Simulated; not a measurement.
# Atoms in Li₆TeO₆

Li₆TeO₆ (space group R3̄, No. 148), a = 7.888 Å and c = 6.957 Å. The picture shows the structure after relaxing cell and atoms with r²SCAN.

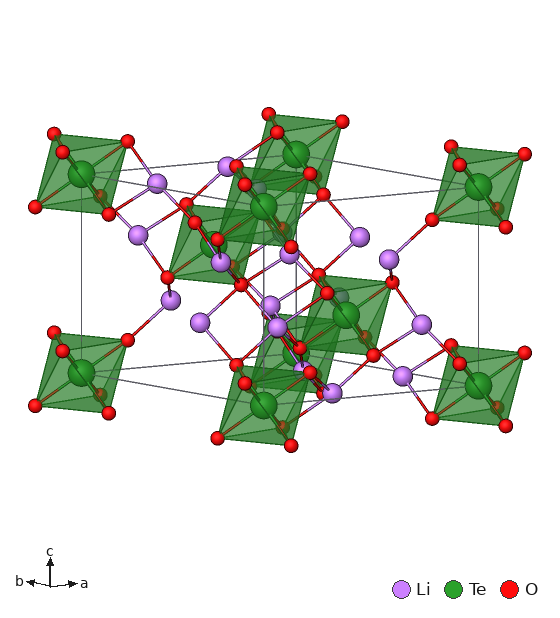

The Te atoms sit inside the shaded polyhedra. The frame is the conventional cell. Atoms beyond the cell are drawn where they complete the neighbours of those inside.

Each Li has four O neighbours, 1.94–2.06 Å away. Each Te has six O neighbours, 1.93 Å away, at the corners of a regular octahedron. No two TeO₆ octahedra have an atom in common. Each O is bound to four Li and one Te. Taken together, the bonds run through the whole crystal in three dimensions.

With 3 formula units in a cell of 374.8 Å³ the density is 3.52 g/cm³. The structure is taken as given: this run doesn't tell whether it is the form that the compound takes at room conditions.

Measured cost: 3 min on 1 thread of AMD EPYC 7R43 (Zen 3), shared host (cell relaxation, r2SCAN, Li6TeO6, 13 atoms, k-mesh 6×6×6, cutoff 500 eV).
